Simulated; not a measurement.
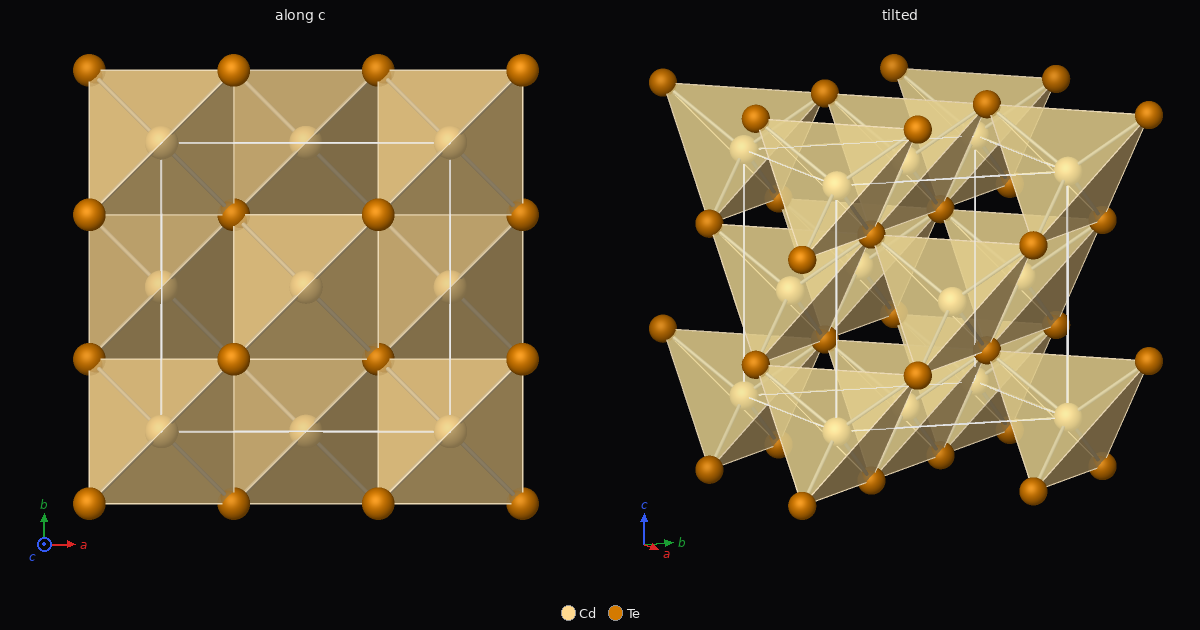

Polyhedral drawing of the structure, looking along the c axis and slightly off an axis. The frame is the conventional unit cell; atoms at its boundary are shown with their periodic copies. Some neighbours outside the box are added.

CdTe, space group F-43m (No. 216), a = 6.62 Å, b = 6.62 Å, c = 6.62 Å, α = 90.00°, β = 90.00°, γ = 90.00°.

Calculation details: DFT PBE, scalar-relativistic, plane waves, PAW; a 420 eV plane-wave basis, k-points about 0.21 Å⁻¹ apart, Gaussian smearing of 0.02 eV, no spin polarisation.

### Is it conducting or gapped at this level?

A semiconductor at this level, with a gap of 0.58 eV on the k-mesh (the true edges may lie between mesh points, so the gap can be somewhat smaller).

The structure comes from a structure listed in the Materials Project. The structure drawn was relaxed with DFT PBE, scalar-relativistic, plane waves, PAW.

The PBE cell relaxation behind this (2 atoms in its input) took 4.5 s on 8 threads of Intel Xeon Platinum 8259CL (Skylake/Cascade Lake), with a peak memory of 0.55 GiB. The host was shared, and the program was a development build.
